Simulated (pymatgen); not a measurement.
# X-ray and neutron powder patterns of Fe₂NiO₄

Fe₂NiO₄ in the cubic space group Fd3̄m; a = 8.480 Å (computed by DFT). The two patterns below are simulations from the same structure, for Cu Kα radiation (1.5418 Å) and neutrons of 1.622 Å (without magnetic scattering). The axis Q = 4π sin θ/λ doesn’t depend on the wavelength, so lines of the same planes stand at the same place.

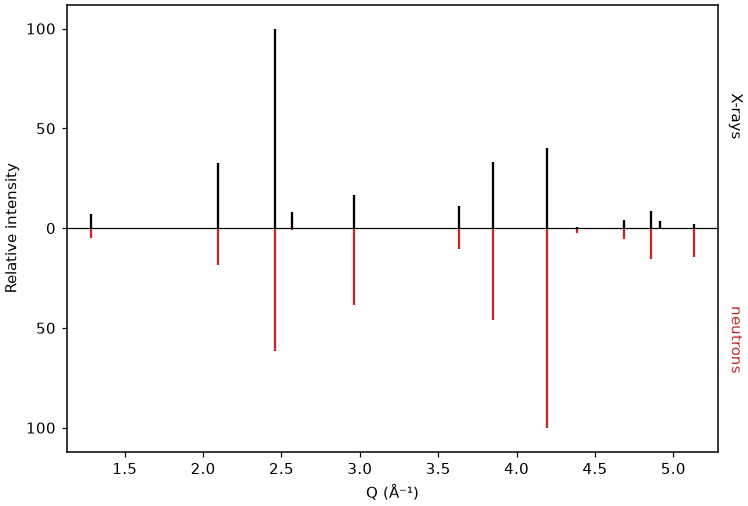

In the range that both cover, (311) (d = 2.557 Å) is the strongest line with X-rays and (440) (d = 1.499 Å) with neutrons. (440) goes from 40 % with X-rays to 100 % with neutrons. (311) goes from 100 % with X-rays to 62 % with neutrons. X-rays scatter from electrons, so Ni with 28 of them outweighs O with 8, and the atoms' scattering falls off towards high Q. Neutrons scatter from nuclei, without such a fall-off, and with scattering lengths that have nothing to do with the number of electrons: 10.3 fm for Ni, 9.4 fm for Fe and 5.8 fm for O. The X-ray pattern was computed with B factors of 0.5 to 0.8 Å², the neutron pattern with B factors of 1.1 to 1.5 Å². Both patterns are scaled to their strongest line in the range shown; lines under about 0.5 % are missing.

Measured cost of the runs behind these results (pymatgen, Fe2NiO4), all on 1 thread of Arm Neoverse N1, shared host:

| run | wall time |
| --- | --- |
| X-ray powder pattern | 3 s |
| neutron powder pattern | 3.4 s |
